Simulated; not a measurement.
## H_O (0) in a 56-atom cell of Na2WO4 (Fd-3m)

How does the lattice of Na2WO4 (Fd-3m) respond to H_O at charge 0, and which states lie at the filling edge? The model is a cell of 56 host atoms with 1 O taken out and 1 H put in.

Program: an electronic-structure code. Level of theory: plane-wave PAW DFT, PBEsol; relaxation and single points of a defect supercell. Results are calculated unless marked as measured.

## (1) Starting point

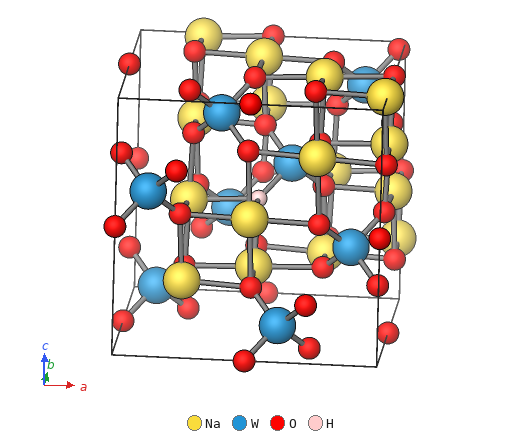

The cell as given, slightly off an axis (sodium yellow, tungsten blue, oxygen red, hydrogen pink). Bonds to atoms that aren't drawn are left out. Some periodic images of atoms are drawn too.

The cell holds 56 atoms: 16 Na, 8 W, 31 O and 1 H. Cell: a = 9.109 Å, b = 9.109 Å, c = 9.109 Å, α = 90.0°, β = 90.0°, γ = 90.0°. It derives from Na2WO4 (space group Fd-3m). Nearest the centre at fractional (0.387, 0.387, 0.387): H53 at 0.00 Å, W24 at 1.79 Å, Na9 at 2.39 Å, Na1 at 2.39 Å, Na5 at 2.39 Å, O42 at 2.92 Å, O47 at 2.92 Å, O52 at 2.92 Å.

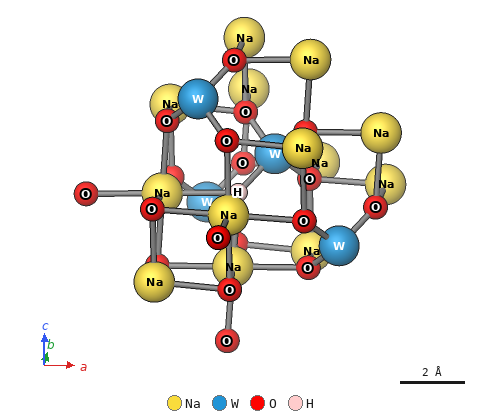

The atoms within 5 Å of the centre.

The host's dielectric constants go in as inputs: 2.87 for the electrons alone, 6.09 with the ions, from a response run on this crystal (DFPT, PBEsol) at that run's own cell.

The cell's shortest repeat is 9.1 Å.

The run is spin-polarised, with the moment locked to 1 μB.

## (2) Geometry, PBEsol

Random displacements of about 0.05 Å break the site symmetry at the start, so that the relaxation can reach a distorted minimum if there is one. Forces are taken at one point at (¼, ¼, ¼). The electron count is odd, so at least one spin is unpaired; this run locks the moment at 1 μB.

File q0_M1.relax/input.yaml:

```yaml
crystal:
  lattice:
    - [9.1091061, 0.0, 0.0]
    - [0.0, 9.1091061, 0.0]
    - [0.0, 0.0, 9.1091061]
  atoms:
    - { symbol: Na, position: [0.125, 0.375, 0.375] }
    - { symbol: Na, position: [0.125, 0.875, 0.875] }
    - { symbol: Na, position: [0.625, 0.375, 0.875] }
    - { symbol: Na, position: [0.625, 0.875, 0.375] }
    - { symbol: Na, position: [0.375, 0.125, 0.375] }
    - { symbol: Na, position: [0.375, 0.625, 0.875] }
    - { symbol: Na, position: [0.875, 0.125, 0.875] }
    - { symbol: Na, position: [0.875, 0.625, 0.375] }
    - { symbol: Na, position: [0.375, 0.375, 0.125] }
    - { symbol: Na, position: [0.375, 0.875, 0.625] }
    - { symbol: Na, position: [0.875, 0.375, 0.625] }
    - { symbol: Na, position: [0.875, 0.875, 0.125] }
    - { symbol: Na, position: [0.125, 0.125, 0.125] }
    - { symbol: Na, position: [0.125, 0.625, 0.625] }
    - { symbol: Na, position: [0.625, 0.125, 0.625] }
    - { symbol: Na, position: [0.625, 0.625, 0.125] }
    - { symbol: W, position: [0.25, 0.25, 0.75] }
    - { symbol: W, position: [0.25, 0.75, 0.25] }
    - { symbol: W, position: [0.75, 0.25, 0.25] }
    - { symbol: W, position: [0.75, 0.75, 0.75] }
    - { symbol: W, position: [0.0, 0.0, 0.5] }
    - { symbol: W, position: [0.0, 0.5, 0.0] }
    - { symbol: W, position: [0.5, 0.0, 0.0] }
    - { symbol: W, position: [0.5, 0.5, 0.5] }
    - { symbol: O, position: [0.36328797, 0.13671203, 0.63671203] }
    - { symbol: O, position: [0.36328797, 0.63671203, 0.13671203] }
    - { symbol: O, position: [0.86328797, 0.13671203, 0.13671203] }
    - { symbol: O, position: [0.86328797, 0.63671203, 0.63671203] }
    - { symbol: O, position: [0.13671203, 0.36328797, 0.63671203] }
    - { symbol: O, position: [0.13671203, 0.86328797, 0.13671203] }
    - { symbol: O, position: [0.63671203, 0.36328797, 0.13671203] }
    - { symbol: O, position: [0.63671203, 0.86328797, 0.63671203] }
    - { symbol: O, position: [0.13671203, 0.13671203, 0.86328797] }
    - { symbol: O, position: [0.13671203, 0.63671203, 0.36328797] }
    - { symbol: O, position: [0.63671203, 0.13671203, 0.36328797] }
    - { symbol: O, position: [0.63671203, 0.63671203, 0.86328797] }
    - { symbol: O, position: [0.36328797, 0.36328797, 0.86328797] }
    - { symbol: O, position: [0.36328797, 0.86328797, 0.36328797] }
    - { symbol: O, position: [0.86328797, 0.36328797, 0.36328797] }
    - { symbol: O, position: [0.86328797, 0.86328797, 0.86328797] }
    - { symbol: O, position: [0.38671203, 0.11328797, 0.11328797] }
    - { symbol: O, position: [0.38671203, 0.61328797, 0.61328797] }
    - { symbol: O, position: [0.88671203, 0.11328797, 0.61328797] }
    - { symbol: O, position: [0.88671203, 0.61328797, 0.11328797] }
    - { symbol: O, position: [0.11328797, 0.38671203, 0.11328797] }
    - { symbol: O, position: [0.11328797, 0.88671203, 0.61328797] }
    - { symbol: O, position: [0.61328797, 0.38671203, 0.61328797] }
    - { symbol: O, position: [0.61328797, 0.88671203, 0.11328797] }
    - { symbol: O, position: [0.11328797, 0.11328797, 0.38671203] }
    - { symbol: O, position: [0.11328797, 0.61328797, 0.88671203] }
    - { symbol: O, position: [0.61328797, 0.11328797, 0.88671203] }
    - { symbol: O, position: [0.61328797, 0.61328797, 0.38671203] }
    - { symbol: H, position: [0.38671203, 0.38671203, 0.38671203] }
    - { symbol: O, position: [0.38671203, 0.88671203, 0.88671203] }
    - { symbol: O, position: [0.88671203, 0.38671203, 0.88671203] }
    - { symbol: O, position: [0.88671203, 0.88671203, 0.38671203] }
  host:
    repeats: [1, 1, 1]
    atoms:
      - { symbol: Na, position: [0.125, 0.375, 0.375] }
      - { symbol: Na, position: [0.125, 0.875, 0.875] }
      # ... 54 more atoms of the perfect host
basis:
  ecutwfc: 420
  xc_grid: 2
hamiltonian:
  xc: pbesol
kpoints:
  mp_grid: { grid: [1, 1, 1], shift: [0.25, 0.25, 0.25] }
magnetization:
  spin_polarized: true
  initial_magnetization: 1
  spin_locking: { lock_magnetization: hard }
scf:
  occupations: { method: fixed }
  max_iter: 60
output:
  forces: true
  charged_corrections:
    epsilon: 2.87
    static_epsilon: 6.09
    defect_position: [0.386712, 0.386712, 0.386712]
relax:
  f_tol: 0.02
  max_steps: 80
  random_displacement: { amplitude: 0.05, seed: 7065 }
checkpoint:
  write: "../q0_M1.relax.run"
  compress: false
  write_wavefunctions: true
  write_every: 100000
```

The run is started by

```bash
$ dft run input.yaml --threads 4 --pin off --max-ram 7536MiB --backend cpu --events-out ev --progress --plain --runs-dir out
```

Numbers of over 12 decimals in the logs are rounded to 6 here.

The program printed:

```text
[... repeated set-up lines and file paths are left out, and long positions are rounded to six places ...]
Engine: dft, aarch64-unknown-linux-gnu
Pseudopotentials: kind: paw
Pseudopotential: Na, paw, valence charge 9, recommended cutoff 420 eV (normal), Na.paw
Pseudopotential: W, paw, valence charge 14, recommended cutoff 420 eV (normal), W.paw
Pseudopotential: O, paw, valence charge 6, recommended cutoff 420 eV (normal), O.paw
Pseudopotential: H, paw, valence charge 1, recommended cutoff 420 eV (normal), H.paw
Functional definition: PBEsol
  exchange = pbesol_x
  correlation = pbesol_c
Crystal: 56 atoms, lattice volume = 755.835 Å³
Basis set: ecut = 420 eV, 14771 PW (Γ), exchange–correlation on 128×128×128 points (8 copies of the dense FFT grid, shifted against one another)
Bands: 278, of which v1, the nominal top of the filled ones, is band 222 counted from 1 (221 counted from 0)
Symmetry: 1 space group operations
k-points: 1
Non-local potential: Na, projectors of the file, l = 0: 3, l = 1: 2, l = 2: 1
Non-local potential: W, projectors of the file, l = 0: 3, l = 1: 2, l = 2: 2, l = 3: 1
Non-local potential: O, projectors of the file, l = 0: 2, l = 1: 2, l = 2: 1
Non-local potential: H, projectors of the file, l = 0: 2, l = 1: 1
PAW form: soft (Blöchl's): semilocal exchange-correlation on the pseudo side does not see the compensation charge
PAW frozen core: Na, regenerated for the run's functional, and the local potential with it (the file was generated under x = pbe(κ = 0.804, μ = 0.219515), c = pbe(β = 0.066725))
PAW frozen core: W, regenerated for the run's functional, and the local potential with it (the file was generated under x = pbe(κ = 0.804, μ = 0.219515), c = pbe(β = 0.066725))
PAW frozen core: O, regenerated for the run's functional, and the local potential with it (the file was generated under x = pbe(κ = 0.804, μ = 0.219515), c = pbe(β = 0.066725))
PAW one-centre angular grid: Na, 110 points (default); XC on 64 Gauss nodes
PAW one-centre angular grid: W, 590 points (default); XC on 64 Gauss nodes
PAW one-centre angular grid: O, 110 points (default); XC on 64 Gauss nodes
PAW one-centre angular grid: H, 110 points (default); XC on 64 Gauss nodes
Initial density: superposition of atomic densities (chi_scale 0.1, normalization cell, long waves kept (reshape's long-wave potential 0.29 eV rms))
Starting moments: Σ|m| = 1 μB on 56 of 56 sites
Initial wavefunctions: pseudopotential atomic-orbital guess
Functional: x = pbesol(κ = 0.804, μ = 0.123457), c = pbesol(β = 0.046)
SCF iter   1: F=—  HF=-123155.009684 eV  |F-HF|=—  |Δ(HF+E_count)|=         —  Δρ=5.64e-2 (↑5.47e-2 ↓5.64e-2)  dr2=1.76e2  dr2_m=8.06e-2  M=1.000 μB ∫|m|=1.029 μB  β_m=0.30  ethr=3.10e-3  ⟨swp⟩=5.0  Hψ=1446  notcnv=0  defer=104
preconditioner: auto → Resta (q_TF=auto, 2.496 Å⁻¹)  ε∞=3.7  [insulator: Δε(μ)=0.535 eV  Ē_g=12.991 eV  n_scr=202 (ndim 8)  ℏωp=21.4 eV  f_vac=0.000  ε∞_Penn≈3.7]
spin=Collinear: Resta preconditioning applied to the charge; magnetization (m = ρ↑ − ρ↓) channel mixes plain (no charge-response kernel on spin).
SCF iter   2: F=—  HF=-123119.916086 eV  |F-HF|=—  |Δ(HF+E_count)|=    3.51e1  Δρ=3.17e-2 (↑3.09e-2 ↓3.17e-2)  dr2=4.85e1  dr2_m=1.54e-1  M=1.000 μB ∫|m|=1.051 μB  β_m=0.43  ethr=3.10e-3  ⟨swp⟩=3.0  Hψ=956  notcnv=0  defer=105
SCF iter   3: F=—  HF=-123106.020655 eV  |F-HF|=—  |Δ(HF+E_count)|=    1.39e1  Δρ=1.24e-2 (↑1.23e-2 ↓1.24e-2)  dr2=6.39e0  dr2_m=4.02e-2  M=1.000 μB ∫|m|=1.053 μB  β_m=0.55  ethr=3.10e-3  ⟨swp⟩=3.0  Hψ=1494  notcnv=0  defer=109
SCF iter   4: F=—  HF=-123103.922533 eV  |F-HF|=—  |Δ(HF+E_count)|=    2.10e0  Δρ=5.77e-3 (↑5.77e-3 ↓5.52e-3)  dr2=1.27e0  dr2_m=3.22e-3  M=1.000 μB ∫|m|=1.070 μB  β_m=0.62  ethr=1.44e-3  ⟨swp⟩=3.0  Hψ=716  notcnv=0  defer=105
SCF iter   5: F=—  HF=-123103.666603 eV  |F-HF|=—  |Δ(HF+E_count)|=   2.56e-1  Δρ=4.13e-3 (↑4.13e-3 ↓3.83e-3)  dr2=4.89e-1  dr2_m=3.14e-3  M=1.000 μB ∫|m|=1.079 μB  β_m=0.56  ethr=2.87e-4  ⟨swp⟩=3.0  Hψ=860  notcnv=0  defer=104
SCF iter   6: F=—  HF=-123103.591312 eV  |F-HF|=—  |Δ(HF+E_count)|=   7.53e-2  Δρ=1.07e-3 (↑1.07e-3 ↓1.04e-3)  dr2=2.36e-2  dr2_m=2.88e-4  M=1.000 μB ∫|m|=1.083 μB  β_m=0.71  ethr=1.10e-4  ⟨swp⟩=3.0  Hψ=704  notcnv=0  defer=108
SCF iter   7: F=—  HF=-123103.605294 eV  |F-HF|=—  |Δ(HF+E_count)|=   1.40e-2  Δρ=9.03e-4 (↑9.03e-4 ↓8.39e-4)  dr2=2.22e-2  dr2_m=1.82e-4  M=1.000 μB ∫|m|=1.086 μB  β_m=0.58  ethr=5.32e-6  ⟨swp⟩=3.0  Hψ=960  notcnv=0  defer=109
SCF iter   8: F=—  HF=-123103.603130 eV  |F-HF|=—  |Δ(HF+E_count)|=   2.16e-3  Δρ=1.18e-4 (↑1.18e-4 ↓1.17e-4)  dr2=2.99e-4  dr2_m=1.13e-6  M=1.000 μB ∫|m|=1.085 μB  β_m=0.71  ethr=5.01e-6  ⟨swp⟩=2.5  Hψ=769  notcnv=0  defer=109
SCF iter   9: F=—  HF=-123103.605219 eV  |F-HF|=—  |Δ(HF+E_count)|=   2.09e-3  Δρ=6.38e-5 (↑6.38e-5 ↓6.22e-5)  dr2=1.17e-4  dr2_m=2.40e-7  M=1.000 μB ∫|m|=1.085 μB  β_m=0.69  ethr=6.74e-8  ⟨swp⟩=2.0  Hψ=795  notcnv=0  defer=105
SCF iter  10: F=—  HF=-123103.605239 eV  |F-HF|=—  |Δ(HF+E_count)|=   1.93e-5  Δρ=3.94e-5 (↑3.94e-5 ↓3.66e-5)  dr2=3.77e-5  dr2_m=3.18e-7  M=1.000 μB ∫|m|=1.085 μB  β_m=0.62  ethr=2.64e-8  ⟨swp⟩=2.0  Hψ=696  notcnv=0  defer=105
SCF iter  11: F=-123103.605241 eV  HF=-123103.605241 eV  |F-HF|=4.26e-7  |Δ(HF+E_count)|=   2.01e-6  Δρ=1.11e-5 (↑1.11e-5 ↓9.77e-6)  dr2=2.63e-6  dr2_m=5.45e-8  M=1.000 μB ∫|m|=1.085 μB  ethr=2.26e-9  ⟨swp⟩=2.0  Hψ=1432  notcnv=0
SCF 1 converged in 11 iterations: F = -123103.605241 eV  dr2 = 2.63e-6
  greatest PAW one-centre occupation: 1.000 electrons in one spin orbital (limit 2), on the W atom at site 19 (counted from 0), in its partial waves of l = 0
relax step   1: F+E_penalty+E_count = -123103.60524114 eV  Δ(F+E_penalty+E_count) = +0.000e0 eV  max|allowed force component| = 5.415e0 eV/Å  Δτ_max = 0.0000 Å  (11 SCF iters, dr2 threshold 1.00e-5 eV, accepted)
[... the SCF cycles and remarks between the steps are left out from here to the last step ...]
relax step   2: F+E_penalty+E_count = -123104.89986728 eV  Δ(F+E_penalty+E_count) = -1.295e0 eV  max|allowed force component| = 7.129e-1 eV/Å  Δτ_max = 0.1904 Å  (7 SCF iters, dr2 threshold 1.00e-4 eV, accepted)
relax step   3: F+E_penalty+E_count = -123105.05895443 eV  Δ(F+E_penalty+E_count) = -1.591e-1 eV  max|allowed force component| = 2.584e-1 eV/Å  Δτ_max = 0.0884 Å  (7 SCF iters, dr2 threshold 3.18e-5 eV, accepted)
relax step   4: F+E_penalty+E_count = -123105.10042289 eV  Δ(F+E_penalty+E_count) = -4.147e-2 eV  max|allowed force component| = 1.606e-1 eV/Å  Δτ_max = 0.1309 Å  (8 SCF iters, dr2 threshold 4.17e-6 eV, accepted)
relax step   5: F+E_penalty+E_count = -123105.10898828 eV  Δ(F+E_penalty+E_count) = -8.565e-3 eV  max|allowed force component| = 6.665e-2 eV/Å  Δτ_max = 0.0316 Å  (7 SCF iters, dr2 threshold 3.39e-6 eV, accepted)
relax step   6: F+E_penalty+E_count = -123105.11004976 eV  Δ(F+E_penalty+E_count) = -1.061e-3 eV  max|allowed force component| = 1.654e-2 eV/Å  Δτ_max = 0.0099 Å  (6 SCF iters, dr2 threshold 7.65e-7 eV, accepted)
iter 1 solved again at ethr=1.43e-10 eV; its pass at ethr=3.10e-3 eV (dr2=6.35e-7 eV) is discarded
SCF iter   1: F=—  HF=-123105.110050 eV  |F-HF|=—  |Δ(HF+E_count)|=         —  Δρ=4.77e-6 (↑4.75e-6 ↓4.77e-6)  dr2=6.35e-7  dr2_m=1.57e-9  M=1.000 μB ∫|m|=1.090 μB  β_m=0.30  ethr=1.43e-10  ⟨swp⟩=1.0  Hψ=1343  notcnv=0  defer=98
iter 2 did not close the SCF: its close was put off for a magnetic moment that had not settled (scf_convergence_deferred on its scf_iter line)
SCF iter   2: F=-123105.110050 eV  HF=-123105.110050 eV  |F-HF|=3.87e-8  |Δ(HF+E_count)|=   7.11e-8  Δρ=1.67e-6 (↑1.67e-6 ↓1.61e-6)  dr2=6.89e-8  dr2_m=6.89e-10  M=1.000 μB ∫|m|=1.090 μB  β_m=0.34  ethr=2.26e-11  ⟨swp⟩=2.0  Hψ=1463  notcnv=0
SCF iter   3: F=-123105.110050 eV  HF=-123105.110050 eV  |F-HF|=2.51e-8  |Δ(HF+E_count)|=   2.26e-8  Δρ=1.09e-6 (↑1.09e-6 ↓1.05e-6)  dr2=3.48e-8  dr2_m=3.38e-10  M=1.000 μB ∫|m|=1.090 μB  ethr=1.56e-11  ⟨swp⟩=2.0  Hψ=1287  notcnv=0
SCF 7 converged in 3 iterations: F = -123105.110050 eV  dr2 = 3.48e-8
relax step   7: F+E_penalty+E_count = -123105.11005017 eV  Δ(F+E_penalty+E_count) = -4.094e-7 eV  max|allowed force component| = 1.649e-2 eV/Å  Δτ_max = 0.0000 Å  (3 SCF iters, accepted)
NSCF: frozen V_eff on 1 k-points
the band table was solved once a step of the walk had ended and its energy, with any forces and stress, was formed, with the checks that follow a solve (2236 applications of the Hamiltonian). They found nothing against the state; [...]
SCF converged after 3 iterations
Magnetization: 1.0000 μB (222.0000 up, 221.0000 down)
Absolute magnetization: 1.0929 μB (∫|ρ↑−ρ↓|, with the PAW one-centre terms)
Spin contamination: 0.0027 ħ² per cell (⟨S²⟩ above its minimum at these occupations)
Per-site moments (μB) at R_I (Å): [(-7.395549677910188e-6, 0.956119), (1.2551756932488645e-5, 0.978311), (1.6392904008871685e-5, 0.964117), [... 53 left out ...]
Free energy (F): -123105.110050 eV
Harris-Foulkes:  -123105.110050 eV  (|F-HF|=2.51e-8)
Internal energy: -123105.110050 eV  (E = F + TS)
E sigma→0 (E₀):  -123105.110050 eV
Fermi energy:    8.287537 (↑ 8.287537, ↓ 4.579800) eV
--- Per-component energies (eV) ---
  E_band       = -5815.024840
  E_kinetic    = 10933.444621
  E_local      = -40218.716298  (includes V_loc(G=0)·N_el)
  E_nonlocal   = 3375.856607
  E_hartree    = 14208.725634
  E_xc         = -4986.109181
  E_vxc        = -5587.643839  (∫ρ·V_xc dr)
  E_paw        = -76259.745993  (= ΣΔE_a)
  E_vpaw       = -2735.492352  (= ΣTr[D̂ρ^β])
  E_aug_tail   = 0.075469  (compensation charges beyond the density's cutoff)
  E_ewald      = -30162.384271
  E_core_change = 3.743363  (= ΣΔE_core)
  E_smearing   = -0.000000  (= −TS)
  E_closure    = -0.000000  (closes the sum)
  Σ components = -123105.110050   (vs F -123105.110050, Δ=0.00e0)
--- Forces (eV/Å), atoms counted from 1 ---
  atom   1  Na     0.00017302    -0.00550259    -0.00245682
  atom   2  Na     0.00008826    -0.00026430     0.00084351
  [... 2 atoms left out ...]
  atom   5  Na    -0.00436218     0.00074101    -0.00092559
  [... 3 atoms left out ...]
  atom   9  Na     0.00187735    -0.00104632    -0.00024725
  [... 14 atoms left out ...]
  atom  24  W      0.00366879     0.00255102     0.00205029
  atom  25  O      0.00640962    -0.00908027    -0.00481980
  atom  26  O      0.00088960    -0.00003854    -0.00544247
  [... 15 atoms left out ...]
  atom  42  O     -0.00258153     0.00370414     0.00321131
  [... 4 atoms left out ...]
  atom  47  O      0.00298211    -0.00504321     0.00775135
  [... 4 atoms left out ...]
  atom  52  O      0.00408899     0.00966787     0.00063661
  atom  53  H     -0.00382081    -0.00295870    -0.00445049
  [... 3 atoms left out ...]
  max |Σ_I F_I| component: 5.89e-5 eV/Å
--- Band table (eV) ---
  k-point 0 ↑: bands = ["-68.5945", "-68.5942", "-68.5897", "-68.5885", [... 270 left out ...] "14.3273", "14.4552", "14.4658", "14.6345"]
  k-point 0 ↓: bands = ["-68.5945", "-68.5940", "-68.5895", "-68.5866", [... 270 left out ...] "14.3493", "14.4711", "14.4920", "14.6593"]
--- Relaxed structure (7 steps of the walk, 7 accepted, 0 SCFs on fresh bases) ---
  F+E_penalty+E_count = -123105.11005017 eV   max|allowed force component| = 1.649e-2 eV/Å
  atoms:
    - { symbol: Na, position: [0.114245, 0.373634, 0.373113] }
    - { symbol: Na, position: [0.125352, 0.875265, 0.874791] }
    [... 2 atoms left out ...]
    - { symbol: Na, position: [0.374357, 0.112942, 0.373201] }
    [... 3 atoms left out ...]
    - { symbol: Na, position: [0.374583, 0.373929, 0.110818] }
    [... 14 atoms left out ...]
    - { symbol: W, position: [0.504472, 0.504855, 0.522291] }
    - { symbol: O, position: [0.364356, 0.135013, 0.630034] }
    - { symbol: O, position: [0.361773, 0.632555, 0.135685] }
    [... 15 atoms left out ...]
    - { symbol: O, position: [0.384236, 0.622406, 0.621858] }
    [... 4 atoms left out ...]
    - { symbol: O, position: [0.624266, 0.385207, 0.620981] }
    [... 4 atoms left out ...]
    - { symbol: O, position: [0.612433, 0.609246, 0.386756] }
    - { symbol: H, position: [0.412285, 0.419105, 0.376512] }
    [... 3 atoms left out ...]
```

Run time: 2.4 min. Hardware: 4 threads of Arm Neoverse V1, shared host; peak memory 2.4 GiB; 9.5 min of CPU time.

The steps of the relaxation:

```csv
step,energy less that of the first step (eV),largest force component (eV/Å)
1,0.0000,5.4153
2,-1.2946,0.7129
3,-1.4537,0.2584
4,-1.4952,0.1606
5,-1.5037,0.0667
6,-1.5048,0.0165
7,-1.5048,0.0165
```

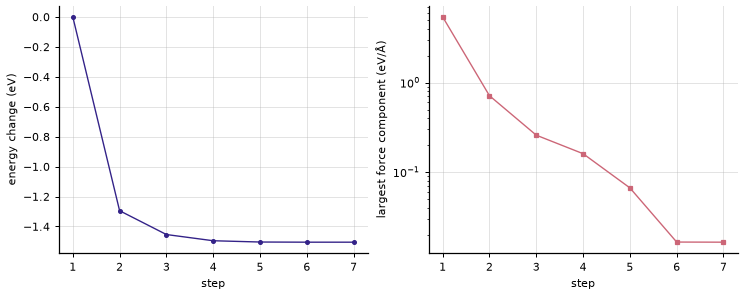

Energy and largest force along the relaxation.

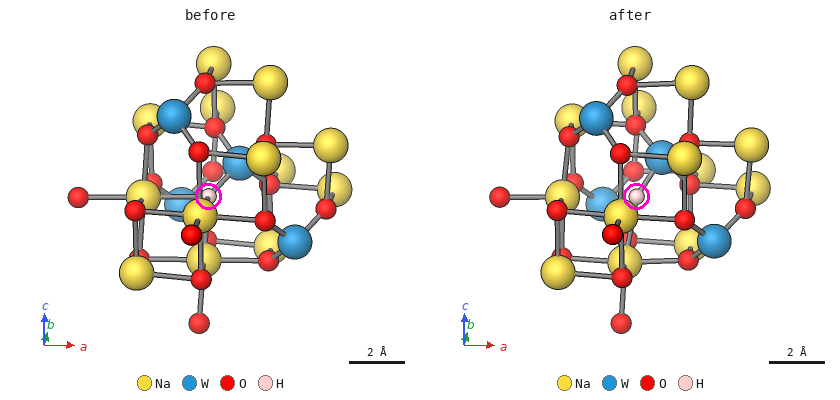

Before and after: the atoms that start within 5 Å of the centre. H53, which moves most, is ringed if it is among them.

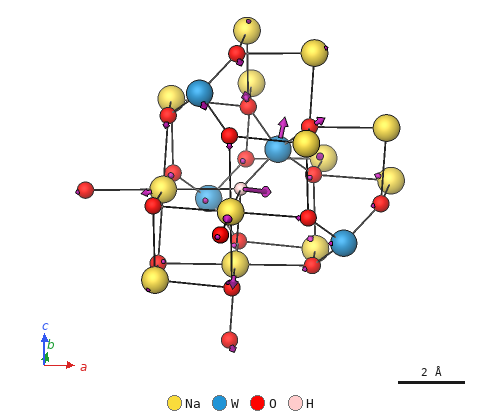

Displacements in the relaxation from the typed sites near the centre, exaggerated, the mean shift taken out; the longest in the cell stands for 0.38 Å.

The atoms that moved most (Å, from the sites as typed, ahead of the random displacement, the mean shift of all atoms taken out):

| atom | dx | dy | dz | length |
| --- | --- | --- | --- | --- |
| H53 | 0.227 | 0.295 | -0.099 | 0.385 |
| W24 | 0.035 | 0.044 | 0.197 | 0.205 |
| Na9 | -0.010 | -0.010 | -0.135 | 0.136 |
| O47 | 0.094 | -0.014 | 0.064 | 0.115 |
| O42 | -0.029 | 0.083 | 0.072 | 0.114 |
| Na5 | -0.012 | -0.110 | -0.022 | 0.113 |
| Na1 | -0.104 | -0.013 | -0.023 | 0.107 |
| W17 | 0.027 | 0.025 | -0.082 | 0.090 |

The largest force component ends at 0.0165 eV/Å, within the tolerance of 0.02 eV/Å. The energy fell by 1.50 eV, counted from the randomly displaced start.

Neighbours of H53 at the end:

```csv
atom,distance (Å)
W24,1.755
Na9,2.479
O52,2.516
Na1,2.746
Na5,2.810
O42,2.914
O47,2.964
O26,2.967
O31,3.024
```

(Continued in part 2 of 2.)

[Logs are printed without paths, hosts, clocks, repeated set-up lines and the standing remarks that a program may print on its own settings, such as how far it seeks lower states.]

[Hosts, paths, dates, database ids (printed as entryN), source tags and the programs' standing remarks are cut or masked in the printed files.]

[A defect's name tells the site on which it was built; relaxed atoms can leave that site.]

[For some hosts the program warned that the k-mesh of the response run may be too coarse for force constants and the static dielectric constant; such warnings are not shown here.]
